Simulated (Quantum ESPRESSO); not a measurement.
# Electron bands of ZnSe

Stilleite (ZnSe), cubic, space group F4̄3m (No. 216); a = 5.668 Å. The bands below were taken from a PBE calculation by Quantum ESPRESSO (a plane-wave cutoff of 1415 eV). Dots are the computed points. Zero is the top of the valence band.

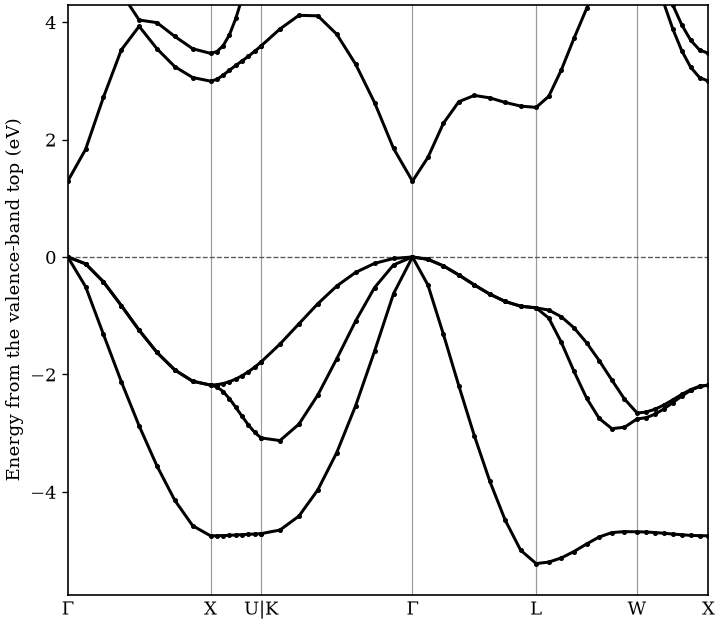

**Where on the path does the valence band peak?** At Γ.

**Where is the bottom of the conduction band?** At Γ.

**Is the gap on this path direct, and how large is it?** Direct, 1.29 eV.

PBE as a rule gives too small a gap, so the measured one is probably larger. Spin–orbit coupling isn't included.

Measured cost of this study's runs, whether or not they are used above (Quantum ESPRESSO's pw.x, PBE, ZnSe, 2 atoms, cutoff 104 Ry), all on 8 MPI ranks of Arm Neoverse V1, shared host:

| run | k-mesh | wall time |
| --- | --- | --- |
| SCF | 6×6×6 | 7.3 s |
| bands at fixed density | – | 4.9 s |

Each time is that of one step. Some steps read the files of earlier runs, which need not all be listed here.

[This study's Quantum ESPRESSO runs used version 7.5.]
